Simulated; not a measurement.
**Cu (Copper) (511): surface energy and levels**

Aim: for Cu (Copper), cut the (511) surface, relax it and get its surface energy and levels.

Method: DFT PBE, scalar-relativistic, plane waves, PAW.

1 further run of the same task is left out (set aside as unsound or not needed).

### 1 Starting point

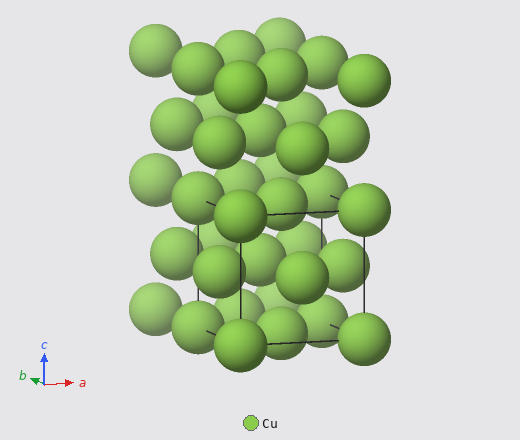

The starting structure, seen slightly off an axis (copper green). 1×2×2 cells are drawn. Atoms on the faces are drawn again on the opposite ones. The cell drawn here is the conventional one.

As a file:

```cif
data_structure
_symmetry_space_group_name_H-M 'Fm-3m'
_symmetry_Int_Tables_number 225
_cell_length_a 3.6297
_cell_length_b 3.6297
_cell_length_c 3.6297
_cell_angle_alpha 90.000
_cell_angle_beta 90.000
_cell_angle_gamma 90.000
_cell_volume 47.82
loop_
_atom_site_label
_atom_site_type_symbol
_atom_site_symmetry_multiplicity
_atom_site_Wyckoff_symbol
_atom_site_fract_x
_atom_site_fract_y
_atom_site_fract_z
_atom_site_occupancy
Cu1 Cu 4 a 0.00000 0.00000 0.00000 1
```

It is the result of an earlier relaxation at this level (volume 11.96 Å³/atom; gap on the mesh: none (metal)).

### 2 Bulk reference on the slab's mesh

File input.yaml:

```yaml
crystal:
  lattice:
    - [2.5666196053, 0.0, 0.0]
    - [-1.2833098027, 6.6682733402, 0.0]
    - [0.0, 2.4697308667, 0.6985453774]
  atoms:
    - { symbol: Cu, position: [0.0, 0.0, 0.0] }
basis:
  ecutwfc: 420
kpoints:
  mp_grid: { grid: [14, 5, 48] }
hamiltonian:
  xc: pbe
scf:
  occupations: { method: gaussian, width: 0.1 }
output:
  forces: true
  stress: true
  eigenvalues: true
  write_density: true
  write_potential: true
  elf: true
  volumetric_format: npy
```

Started as:

```sh
$ dft run input.yaml --threads 4 --pin off --max-ram 10240MiB --backend cpu --events-out ev --progress --plain --runs-dir out
```

The log of the run:

```text
[... 30 lines left out ...]
SCF 1 converged in 6 iterations: F = -6625.174727 eV  dr2 = 3.66e-12
SCF converged after 6 iterations
Free energy (F): -6625.174727 eV
Harris-Foulkes:  -6625.174727 eV  (|F-HF|=2.82e-11)
Internal energy: -6625.173142 eV  (E = F + TS)
E sigma→0 (E₀):  -6625.173934 eV
Entropy (-TS):   -0.001586 eV (-1.586 meV/atom)
Fermi energy:    16.522802 eV
--- Per-component energies (eV) ---
  E_band       = -363.671271
  E_kinetic    = 299.797483
  E_local      = -4072.833244  (includes V_loc(G=0)·N_el)
  E_nonlocal   = 389.901051
  E_hartree    = 1793.468252
  E_xc         = -89.483459
  E_vxc        = -115.471399  (∫ρ·V_xc dr)
  E_paw        = -1662.963798  (= ΣΔE_a)
  E_vpaw       = -452.002037  (= ΣTr[D̂ρ^β])
  E_aug_tail   = 0.000244  (compensation charges beyond the density's cutoff)
  E_ewald      = -3283.059671
  E_smearing   = -0.001586  (= −TS)
  E_closure    = 0.000000  (closes the sum)
  Σ components = -6625.174727   (vs F -6625.174727, Δ=0.00e0)
--- Forces (eV/Å), atoms counted from 1 ---
  atom   1  Cu     0.00000000     0.00000000     0.00000000
  max |Σ_I F_I| component: 0.00e0 eV/Å
--- Stress (GPa, compression-positive) ---
        0.380240       0.067473       0.068647
        0.067473      -0.258105      -0.165550
        0.068647      -0.165550      -0.120656
  P = ⅓ Tr σ = 0.0005 GPa (0.005 kbar)
--- Band table (eV; the first three rows and the last of 1682) ---
  k-point 0: bands = ["-96.0392", "-53.3570", "-53.3540", "-53.3512", "7.1892", "13.5400", "13.5418", "13.5432", "14.3588", "14.3598", "39.0140", "41.4203", "41.4206", "41.4212"]
  k-point 1: bands = ["-96.0387", "-53.3590", "-53.3560", "-53.3523", "7.3305", "13.5020", "13.5721", "13.5758", "14.3245", "14.3718", "38.4340", "39.9988", "40.1848", "41.1124"]
  k-point 2: bands = ["-96.0372", "-53.3672", "-53.3593", "-53.3553", "7.7492", "13.3895", "13.6644", "13.6687", "14.2293", "14.4109", "36.6610", "38.3117", "38.5314", "40.4779"]
  k-point 1681: bands = ["-96.0263", "-53.4527", "-53.3726", "-53.3702", "11.5165", "13.4809", "13.5413", "14.5348", "14.8999", "15.7716", "20.5112", "36.4554", "37.4870", "38.1512"]
```

It took 15 s on 4 threads of Intel Xeon at 2.50GHz (Skylake/Cascade Lake), shared host; peak memory 0.62 GiB.

Bulk reference and slab share their plane, in-plane mesh and smearing. Its energy with the smearing taken to zero: -6625.1739 eV/atom.

### 3 The (511) slab

Planes are indexed in the bulk's conventional cell (Fm-3m (No. 225)), a = 3.630 Å, b = 3.630 Å, c = 3.630 Å, α = 90.00°, β = 90.00°, γ = 90.00°.

Cut from the relaxed bulk: a (511) slab, 12.6 Å thick as cut, with 15 Å of vacuum; its outer planes are Cu (top) and Cu (bottom).

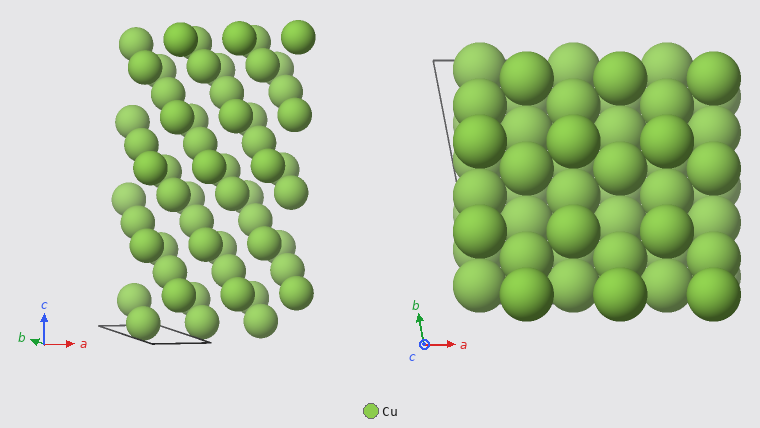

The slab as cut, seen from the side (left, normal up) and from above (right); copper green. 3×1 surface cells are drawn, with atoms on the cell's edges repeated; the outline under the slab is one cell, and the vacuum is left out.

### 4 Single point on the unrelaxed (511) slab

A dipole layer in the vacuum cancels the field that periodic copies would set up if the slab's two faces differ.

File input.yaml:

```yaml
crystal:
  lattice:
    - [2.5666196053, 0.0, 0.0]
    - [-1.2833098027, 6.6682733402, 0.0]
    - [0.0, 0.0, 27.5738167938]
  atoms:
    - { symbol: Cu, position: [0.1851851852, 0.3703703704, 0.2719971651] }
    - { symbol: Cu, position: [0.3703703704, 0.7407407407, 0.2973308135] }
    - { symbol: Cu, position: [0.5555555556, 0.1111111111, 0.3226644618] }
    - { symbol: Cu, position: [0.7407407407, 0.4814814815, 0.3479981101] }
    - { symbol: Cu, position: [0.9259259259, 0.8518518519, 0.3733317584] }
    - { symbol: Cu, position: [0.1111111111, 0.2222222222, 0.3986654067] }
    - { symbol: Cu, position: [0.2962962963, 0.5925925926, 0.423999055] }
    - { symbol: Cu, position: [0.4814814815, 0.962962963, 0.4493327034] }
    - { symbol: Cu, position: [0.6666666667, 0.3333333333, 0.4746663517] }
    - { symbol: Cu, position: [0.8518518519, 0.7037037037, 0.5] }
    - { symbol: Cu, position: [0.037037037, 0.0740740741, 0.5253336483] }
    - { symbol: Cu, position: [0.2222222222, 0.4444444444, 0.5506672966] }
    - { symbol: Cu, position: [0.4074074074, 0.8148148148, 0.576000945] }
    - { symbol: Cu, position: [0.5925925926, 0.1851851852, 0.6013345933] }
    - { symbol: Cu, position: [0.7777777778, 0.5555555556, 0.6266682416] }
    - { symbol: Cu, position: [0.962962963, 0.9259259259, 0.6520018899] }
    - { symbol: Cu, position: [0.1481481481, 0.2962962963, 0.6773355382] }
    - { symbol: Cu, position: [0.3333333333, 0.6666666667, 0.7026691865] }
    - { symbol: Cu, position: [0.5185185185, 0.037037037, 0.7280028349] }
basis:
  ecutwfc: 420
kpoints:
  mp_grid: { grid: [14, 5, 1] }
hamiltonian:
  xc: pbe
scf:
  occupations: { method: gaussian, width: 0.1 }
output:
  forces: true
  stress: true
  eigenvalues: true
  write_density: true
  write_potential: true
  elf: true
  volumetric_format: npy
efield:
  axis: 3
  dipole_correction: true
```

Started as:

```sh
$ dft run input.yaml --threads 4 --pin off --max-ram 10240MiB --backend cpu --events-out ev --progress --plain --runs-dir out
```

The log of the run:

```text
Warning: crystal.symmetry: narrowed to the stabiliser of the k-point mesh — unitary ops 2 → 1; excluded 1 operation that carries a point of the 14×5×1 mesh (shift [0, 0, 0]) off the mesh (the run samples exactly the mesh kpoints.mp_grid names, as under crystal.symmetry.detect: false, and its converged state has the mesh's symmetry, not the crystal's; ε∞, the Born charges and the force constants of a linear response (`dielectric:` by the response, `phonons.method: dfpt`) are averaged over those of the crystal's operations that the state keeps within a tolerance, where `mesh_tensors`, `unaveraged_element` or `gamma_mean_max_change_ev_ang2` stands beside them; a row that `dielectric.field_direction` solves alone is averaged likewise, with nothing beside; a Γ-centred mesh of equal divisions is mapped onto itself by every operation and keeps the whole group, as does a half-shifted one under kpoints.further_shifts: images)
Warning: RAYON_NUM_THREADS=4 ignored (pool sized by the plan → 4); use --threads N
Engine: dft, x86_64-unknown-linux-gnu
Pseudopotentials: kind: paw
Pseudopotential: Cu, paw, valence charge 19, recommended cutoff 420 eV (normal), Cu.paw
Functional definition: PBE
  parameter kappa = 0.804
  parameter beta = 0.06672455060314922
  exchange = pbe_x(kappa = kappa, mu = beta*pi^2/3)
  correlation = pbe_c(beta = beta)
Crystal: 19 atoms, lattice volume = 471.924 Å³
Basis set: ecut = 420 eV, 9267 PW (Γ), exchange–correlation on 36×96×384 points (8 copies of the dense FFT grid, shifted against one another)
Bands: 217, of which v1, the nominal top of the filled ones, is band 181 counted from 1 (180 counted from 0)
Symmetry: 1 space group operations
k-points: 36 of 70 (time reversal used)
Non-local potential: Cu, projectors of the file, l = 0: 3, l = 1: 2, l = 2: 3, l = 3: 1
PAW form: soft (Blöchl's): semilocal exchange-correlation on the pseudo side does not see the compensation charge
PAW one-centre angular grid: Cu, 590 points (default); XC on 64 Gauss nodes
Initial density: superposition of atomic densities (neutral atoms: chi_scale 0, normalization atom), corrected by the library's trained network
Initial wavefunctions: pseudopotential atomic-orbital guess
Functional: x = pbe(κ = 0.804, μ = 0.2195149727645171), c = pbe(β = 0.06672455060314922)
SCF iter   1: F=—  HF=-125874.867064 eV  |F-HF|=—  |Δ(HF+E_count)|=         —  Δρ=1.90e-3  dr2=1.65e-1  ethr=1.77e-3  p=-0.000 e·Å  D=-2.89e-12 V/Å  ΔV_dip=0.00 eV  dr2_dipole=8.59e-8  V_vac-E_F(+/−)=4.32/4.32 eV  ⟨swp⟩=6.2  Hψ=30134  notcnv=0  defer=512
efield: sawtooth ramp at fractional position 0.9500 (placed from the atoms, in the widest stretch of the axis that holds none; the zero of the levels goes with the place), width 0.1000; the density the first Hamiltonian is built on has a dipole p = -0.000 e·Å; the dipole correction subtracts the counter field D = -2.89e-12 V/Å, which shifts the + side's vacuum level by +0.00 eV against the − side's; the planar-averaged density in the ramp window peaks in size at 9.3e-6 e/Å³
preconditioner: auto → LDOS  [metal: Δε(μ)=0.014 eV  Ē_g=8.503 eV  σ=0.100 eV  W_gap=0.08  n_scr=122 (ndim 8)  ℏωp=24.7 eV  f_vac=0.485  D(μ)=8.16/eV (n_scr^D=40)  β→1.0]
SCF iter   2: F=—  HF=-125874.873236 eV  |F-HF|=—  |Δ(HF+E_count)|=   6.17e-3  Δρ=1.76e-3  dr2=1.62e-2  ethr=4.57e-5  p=0.000 e·Å  D=2.80e-6 V/Å  ΔV_dip=-0.00 eV  dr2_dipole=3.62e-8  V_vac-E_F(+/−)=4.39/4.39 eV  ⟨swp⟩=2.3  Hψ=11970  notcnv=0  defer=774
SCF iter   3: F=—  HF=-125874.875761 eV  |F-HF|=—  |Δ(HF+E_count)|=   2.52e-3  Δρ=2.19e-3  dr2=1.39e-2  ethr=4.49e-6  p=-0.000 e·Å  D=-2.24e-6 V/Å  ΔV_dip=0.00 eV  dr2_dipole=8.05e-8  V_vac-E_F(+/−)=4.40/4.40 eV  ⟨swp⟩=2.0  Hψ=13339  notcnv=0  defer=774
SCF iter   4: F=—  HF=-125874.873428 eV  |F-HF|=—  |Δ(HF+E_count)|=   2.33e-3  Δρ=9.62e-4  dr2=3.00e-3  ethr=3.84e-6  p=-0.000 e·Å  D=-4.16e-7 V/Å  ΔV_dip=0.00 eV  dr2_dipole=1.09e-7  V_vac-E_F(+/−)=4.40/4.40 eV  ⟨swp⟩=2.0  Hψ=12149  notcnv=0  defer=774
SCF iter   5: F=—  HF=-125874.872891 eV  |F-HF|=—  |Δ(HF+E_count)|=   5.36e-4  Δρ=3.21e-4  dr2=3.22e-4  ethr=8.32e-7  p=-0.000 e·Å  D=-5.36e-7 V/Å  ΔV_dip=0.00 eV  dr2_dipole=2.72e-8  V_vac-E_F(+/−)=4.41/4.41 eV  ⟨swp⟩=2.9  Hψ=10763  notcnv=0  defer=774
SCF iter   6: F=—  HF=-125874.872861 eV  |F-HF|=—  |Δ(HF+E_count)|=   2.99e-5  Δρ=5.61e-5  dr2=1.25e-5  ethr=8.92e-8  p=0.000 e·Å  D=3.20e-7 V/Å  ΔV_dip=-0.00 eV  dr2_dipole=5.97e-11  V_vac-E_F(+/−)=4.41/4.41 eV  ⟨swp⟩=2.7  Hψ=10856  notcnv=0  defer=774
SCF iter   7: F=—  HF=-125874.873092 eV  |F-HF|=—  |Δ(HF+E_count)|=   2.31e-4  Δρ=3.37e-5  dr2=4.41e-6  ethr=3.46e-9  p=0.000 e·Å  D=5.78e-8 V/Å  ΔV_dip=-0.00 eV  dr2_dipole=1.22e-9  V_vac-E_F(+/−)=4.41/4.41 eV  ⟨swp⟩=3.5  Hψ=16211  notcnv=0  defer=774
SCF iter   8: F=—  HF=-125874.873096 eV  |F-HF|=—  |Δ(HF+E_count)|=   3.52e-6  Δρ=1.36e-5  dr2=9.19e-7  ethr=1.22e-9  p=0.000 e·Å  D=1.05e-7 V/Å  ΔV_dip=-0.00 eV  dr2_dipole=8.05e-10  V_vac-E_F(+/−)=4.41/4.41 eV  ⟨swp⟩=2.0  Hψ=10347  notcnv=0  defer=774
SCF iter   9: F=—  HF=-125874.873097 eV  |F-HF|=—  |Δ(HF+E_count)|=   9.96e-7  Δρ=6.23e-6  dr2=1.56e-7  ethr=2.54e-10  p=0.000 e·Å  D=1.63e-7 V/Å  ΔV_dip=-0.00 eV  dr2_dipole=7.10e-11  V_vac-E_F(+/−)=4.41/4.41 eV  ⟨swp⟩=2.1  Hψ=10617  notcnv=0  defer=774
SCF iter  10: F=-125874.873097 eV  HF=-125874.873097 eV  |F-HF|=3.74e-7  |Δ(HF+E_count)|=   3.64e-9  Δρ=2.73e-6  dr2=3.28e-8  ethr=2.77e-11  p=0.000 e·Å  D=7.09e-8 V/Å  ΔV_dip=-0.00 eV  dr2_dipole=1.46e-10  V_vac-E_F(+/−)=4.41/4.41 eV  ⟨swp⟩=20.3  Hψ=72718  notcnv=0
SCF 1 converged in 10 iterations: F = -125874.873097 eV  dr2 = 3.28e-8
WARN: The output density's exchange-correlation potential varies sharply where the density is thin. Do not read a vacuum level from v_tot or v_xc, or from such a field of the output density. On a cell that repeats whose density bears no net charge and no dipole along the vacuum's axis use v_es (v_loc + v_h of the components); under efield.dipole_correction with no amplitude use v_es + v_field, which holds any external_charges[].barrier, or the levels of the report's work_function block, which leave it out; under a non-zero efield.amplitude the vacuum is tilted and has no level; on a cell that repeats and bears such a dipole with no correction it is tilted too, and efield.dipole_correction with no amplitude gives each side of its ramp a level where efield: is served; in a cell that repeats whose density bears a net charge (total_charge, or a fill off its count) it is curved and has none; of a slab under crystal.periodic whose density bears no net charge use v_es, which has a level on each side, short of where the two are joined; of another it falls or rises all the way out and has none; of a slab beside external_charges read slab_vacuum_level instead, which it has where they leave it neutral. The grid or the basis barely resolves most such structure, and the values can differ between equally converged runs; as a rule a tighter scf.convergence.dr2_threshold does not remove it. Where the density itself ripples (under the LDA too) a higher basis.ecutwfc lessens it. The files hold the spikes' plane waves up to the density's cutoff. Files: v_tot_of_output_density and the like, and their columns of v_z.tsv (output.write_potential); v_xc_of_output_density and the like, and their columns of v_comp_z.tsv (output.write_potential_components). Measured: with its Gaussian average of σ = 0.25 Å subtracted twice, the exchange-correlation potential is over 0.1 eV at 65 of the grid points where the equally averaged density (valence and model cores) is under 1e-3 e/Å³, and 0.326 eV at the most among them, at an averaged density of 1.4e-8 e/Å³. The input density's (outcome.potential() and, of a run that writes arrays, v_tot and v_xc) is over 0.1 eV, so measured, at 2260 points of its own thin density, 0.213 eV at the most. See output.write_potential in the manual, Limitations
SCF converged after 10 iterations
Free energy (F): -125874.873097 eV
Harris-Foulkes:  -125874.873097 eV  (|F-HF|=3.74e-7)
Internal energy: -125874.832086 eV  (E = F + TS)
E sigma→0 (E₀):  -125874.852591 eV
Entropy (-TS):   -0.041011 eV (-2.158 meV/atom)
Fermi energy:    5.692559 eV
Dipole field:    D = -0.000011 V/Å  (p = -0.000027 e·Å, saw-weighted, corrected)
Work function:   Φ+ = 4.4150 eV   Φ− = 4.4147 eV
Levels:          The Fermi level and band energies are counted from a zero that moves with the ramp; work functions are not
--- Per-component energies (eV) ---
  E_band       = -10771.740283
  E_kinetic    = 5692.085582
  E_local      = -929963.864543  (includes V_loc(G=0)·N_el)
  E_nonlocal   = 7431.068302
  E_hartree    = 458439.258689
  E_xc         = -1690.901921
  E_vxc        = -2181.099485  (∫ρ·V_xc dr)
  E_paw        = -31618.069472  (= ΣΔE_a)
  E_vpaw       = -8628.542036  (= ΣTr[D̂ρ^β])
  E_aug_tail   = 0.005065  (compensation charges beyond the density's cutoff)
  E_efield     = 0.000000  (sawtooth field / dipole correction)
  E_vefield    = 0.000000  (∫n·V_field dr)
  E_ewald      = 365835.586213
  E_smearing   = -0.041011  (= −TS)
  E_closure    = -0.000000  (closes the sum)
  Σ components = -125874.873097   (vs F -125874.873097, Δ=0.00e0)
--- Forces (eV/Å), atoms counted from 1 ---
  atom   1  Cu    -0.00284131     0.06352132     0.46441825
  atom   2  Cu    -0.00103781    -0.03807249     0.17396157
  atom   3  Cu     0.00144054    -0.04495900    -0.24513606
  atom   4  Cu     0.00348788     0.00061524    -0.28742795
  atom   5  Cu     0.00090412     0.06005918    -0.18306261
  atom   6  Cu     0.00049818     0.00606063     0.05833818
  atom   7  Cu    -0.00183591    -0.01120594     0.00378873
  atom   8  Cu    -0.00031217     0.00067658    -0.00983844
  atom   9  Cu     0.00109091     0.00183375     0.04046432
  atom  10  Cu    -0.00000005     0.00000002     0.00000068
  atom  11  Cu    -0.00109083    -0.00183362    -0.04046427
  atom  12  Cu     0.00031226    -0.00067666     0.00983804
  atom  13  Cu     0.00183542     0.01120564    -0.00378867
  atom  14  Cu    -0.00049808    -0.00606045    -0.05833837
  atom  15  Cu    -0.00090366    -0.06005826     0.18306210
  atom  16  Cu    -0.00348789    -0.00061553     0.28742724
  atom  17  Cu    -0.00144028     0.04495922     0.24513768
  atom  18  Cu     0.00103829     0.03807188    -0.17396029
  atom  19  Cu     0.00284053    -0.06352170    -0.46441505
  max |Σ_I F_I| component: 5.10e-6 eV/Å
--- Stress (GPa, compression-positive) ---
       -1.352062       0.012042       0.000641
        0.012042      -1.531631      -0.118686
        0.000641      -0.118685      -0.702227
  P = ⅓ Tr σ = -1.1953 GPa (-11.953 kbar)
--- Band table (eV; the first three rows and the last of 36) ---
  k-point 0: bands = ["-106.8837", "-106.8783", "-106.8764", "-106.8735", "-106.8731", "-106.8724", "-106.8695", "-106.8683", "-106.8670", "-106.8658", "-106.8658", "-106.8600", "-106.8596", "-106.6602", "-106.6602", "-106.3875", "-106.3875", "-106.3028", "-106.3028", "-64.2968", "-64.2847", "-64.2840", "-64.2819", "-64.2782", "-64.2736", "-64.2701", "-64.2689", "-64.2652", "-64.2603", "-64.2502", "-64.2495", "-64.2464", "-64.2391", "-64.2363", "-64.2286", "-64.2283", "-64.2249", "-64.2247", "-64.2229", "-64.2224", "-64.2222", "-64.2185", "-64.2178", "-64.2174", "-64.2156", "-64.2135", "-64.2121", "-64.2109", "-64.2080", "-64.2079", "-64.2059", "-64.2058", "-64.2045", "-64.2042", "-64.2040", "-64.2008", "-64.1998", "-64.1956", "-64.0568", "-64.0568", "-64.0115", "-64.0115", "-64.0060", "-64.0060", "-63.7853", "-63.7853", "-63.7611", "-63.7611", "-63.7403", "-63.7403", "-63.6954", "-63.6954", "-63.6805", "-63.6805", "-63.6606", "-63.6606", "-3.4379", "-2.8199", "-1.8726", "-0.7425", "-0.3431", "-0.3422", "0.0317", "0.0936", "0.3853", "0.5302", "0.5496", "0.7966", "0.9886", "1.0993", "1.2124", "1.3836", "1.3861", "1.5707", "1.5802", "1.6009", "1.6123", "1.7900", "1.7909", "2.0416", "2.0694", "2.2993", "2.3403", "2.3486", "2.3961", "2.5427", "2.6039", "2.6345", "2.6559", "2.6574", "2.6735", "2.6870", "2.7155", "2.7171", "2.7231", "2.7434", "2.7504", "2.7549", "2.7591", "2.8226", "2.8460", "2.8588", "2.8628", "2.8797", "2.8984", "2.9117", "2.9193", "2.9335", "2.9940", "3.0236", "3.0405", "3.0621", "3.0907", "3.1137", "3.1229", "3.1403", "3.2239", "3.3040", "3.3109", "3.3123", "3.3224", "3.3625", "3.3675", "3.3904", "3.4090", "3.4817", "3.5264", "3.5267", "3.5545", "3.5866", "3.5937", "3.6385", "3.6605", "3.6881", "3.6936", "3.7111", "3.7611", "3.7630", "3.7959", "3.8086", "3.8509", "3.9311", "3.9324", "3.9806", "3.9851", "4.0108", "4.0235", "4.0628", "4.0753", "4.0938", "4.1303", "4.1428", "4.1725", "4.1880", "4.1960", "4.2297", "4.2394", "4.2685", "4.2840", "4.2903", "4.4875", "4.5922", "4.6668", "4.8033", "4.9004", "5.6139", "5.8607", "6.3162", "7.0175", "7.5255", "8.3130", "8.5625", "9.0789", "9.9550", "10.1885", "10.2707", "11.2427", "11.5979", "12.3275", "12.3697", "12.4782", "12.5005", "12.8654", "12.9023", "13.0457", "13.0656", "13.5200", "13.6427", "13.8422", "13.8756", "13.9695", "13.9717", "14.4756", "14.5283", "14.9374", "15.1133", "15.3359"]
[... 3 lines left out ...]
```

Wall time 4.6 min (4 threads of Intel Xeon at 2.50GHz (Skylake/Cascade Lake), shared host); peak memory 3.7 GiB.

From the log: work function 4.42 eV.

Axes a, b and c in the maps are those of this run's conventional cell (a, b, c = 13.337, 2.567, 27.574 Å).

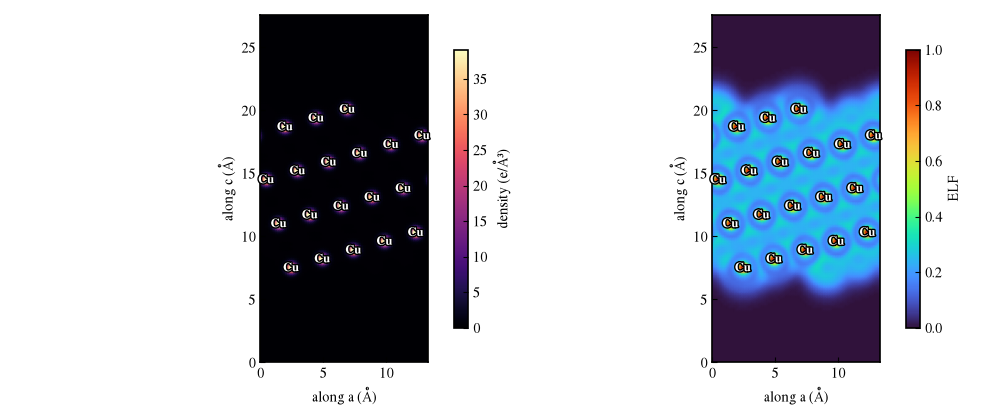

Density (left) and ELF (right) in a lattice plane of the grid's cell (edges 13.34 and 27.57 Å, at 0.000 of the third edge), which holds Cu. Only atoms in the plane are labelled; the density scale stops at 39.10 e/Å³. Both are smooth fields of the valence electrons: close to the nuclei they are not physical.

(Continued in part 2 of 2.)
